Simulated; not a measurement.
# Density of states of MgTe

MgTe (space group P6₃mc, No. 186), a = 4.520 Å and c = 7.330 Å. Computed with PBE (a plane-wave cutoff of 420 eV and 6 × 6 × 4 k-points); the density of states was taken on 12 × 12 × 6 k-points. The curves are smoothed (Gaussian, σ = 0.1 eV). Zero is the top of the valence band. Much of the empty weight without a curve is what the projection leaves unassigned; the run counts them as Mg 3p, though other empty shells have a part in them.

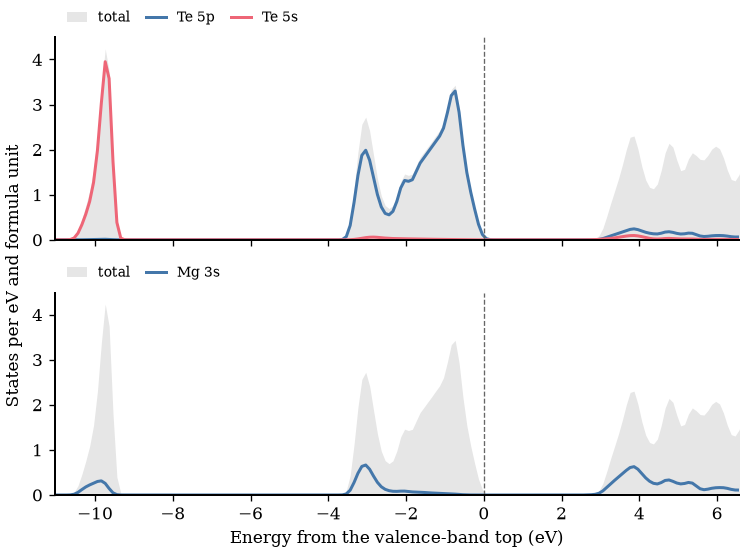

At the top of the valence band, within 1 eV of its edge, the states are nearly all Te 5p (96 %). The gap is 2.6 eV wide. The tallest filled peak in the plot stands near −9.7 eV and is nearly all Te 5s (92 %). The filled states in the plot form two groups, 6.1 eV from each other: 6 electrons per formula unit between −3.4 and 0.0 eV (Te 5p leads) and 2 electrons per formula unit between −10.4 and −9.5 eV (Te 5s leads).

PBE as a rule gives too small a gap. Spin–orbit coupling is left out; with Te it would split and shift some states.

Cost of the run (SCF, bands and DOS, PBE, MgTe, 4 atoms, k-mesh 6×6×4, cutoff 420 eV, dense mesh 12×12×6): 31 s of wall time on 2 threads of Arm Neoverse V2, shared host.
